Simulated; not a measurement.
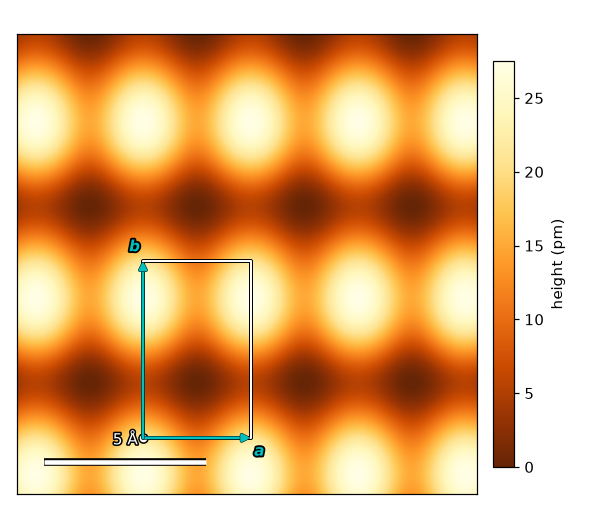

Constant-current image at a set point of 2.2 × 10⁻⁵ e/Å³ of LiBi(101) (P4/mmm bulk, the cell from a database of computed structures, not from a measurement, 5 atomic planes (those closer than 0.6 Å count as one), 10 Å, LiBi-terminated), sample bias −0.50 V. The white outline is the surface cell of the coordinates below, with its origin (dot) on a lattice point and its vectors a and b marked.

Model: Tersoff–Hamann, s-wave tip, no tip–sample forces. Bias windows are sharp sums over the levels of the k mesh.

Level of theory: DFT PBEsol, scalar-relativistic, plane waves, PAW. Cutoff 420 eV, 18 × 11 k-points, Gaussian smearing 0.1 eV, dipole correction. The slab is a cut without reconstruction beyond its cell, at the source's lattice constants, with its lower half held fixed and the rest relaxed. No spin polarisation. Spin–orbit coupling is left out; with Bi it can shift levels and gaps. The run couldn't confirm all of its levels under its output density.

```cif
data_structure
_symmetry_space_group_name_H-M 'P 1'
_symmetry_Int_Tables_number 1
_cell_length_a 3.3206
_cell_length_b 5.4486
_cell_length_c 30.5307
_cell_angle_alpha 90.000
_cell_angle_beta 90.000
_cell_angle_gamma 90.000
_cell_volume 552.37
loop_
_atom_site_label
_atom_site_type_symbol
_atom_site_fract_x
_atom_site_fract_y
_atom_site_fract_z
_atom_site_occupancy
Li1 Li 0.50000 0.87142 0.32754 1
Bi1 Bi 0.00000 0.37142 0.32754 1
Li2 Li 0.50000 0.24284 0.41377 1
Bi2 Bi 0.00000 0.74284 0.41377 1
Li3 Li 0.50000 0.61358 0.49873 1
Bi3 Bi 0.00000 0.11268 0.49904 1
Li4 Li 0.50000 0.98617 0.58505 1
Bi4 Bi 0.00000 0.49615 0.58463 1
Li5 Li 0.50000 0.34286 0.66502 1
Bi5 Bi 0.00000 0.83847 0.66868 1
```

**Which atoms or sites appear bright, which dark, and how strong is the contrast?**

The brightest spots lie over the top Bi atoms; the darkest points are over the top Li atoms. The corrugation is 28 pm at a mean tip height of 4.0 Å.

Of two timed runs behind this (inputs of 10 atoms), the shorter took 3.4 min of wall time and the longer 6.4 min, on one thread of Arm Neoverse V1. Of these: PBEsol relaxation, 3.4 min. Launch command: `dft run input.yaml --threads 1 --pin off --max-ram 2211MiB --backend cpu --events-out ev --progress --plain --runs-dir out`. The hosts were shared, and the program was a development build.
